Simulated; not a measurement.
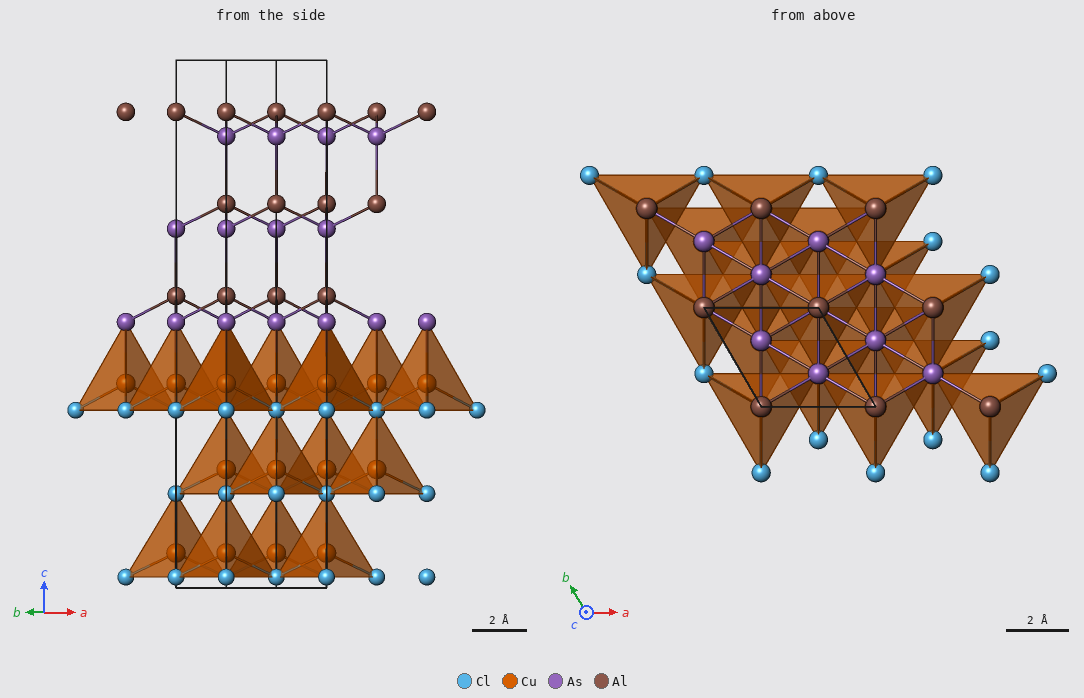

A polyhedral picture of a periodic stack of two materials, seen from the side and from above; the box is the simulation cell in a reduced setting, and 2×2 cells are drawn in the plane (a layer on the cell's face shows at both ends).

### Which crystals and which planes make up the interface?

CuCl (1 1 1) (F-43m, 6 atoms) and AlAs (1 1 1) (F-43m, 6 atoms).

### Give the in-plane cell and the period of the stack.

The in-plane vectors are 3.74 and 3.74 Å long, those of CuCl, to which AlAs is strained; the stack repeats after 19.7 Å.

The atoms and the stacking vector were relaxed with DFT PBEsol, scalar-relativistic, plane waves, PAW, the in-plane cell held. The two parents, named as they started, are listed structures, not always the stable forms, and thin layers can change their stacking on relaxation.

Cost: the PBEsol cell relaxation behind this (12 atoms in its input) took 8.4 min of wall time on 2 threads (processor not recorded). The program was a development build.
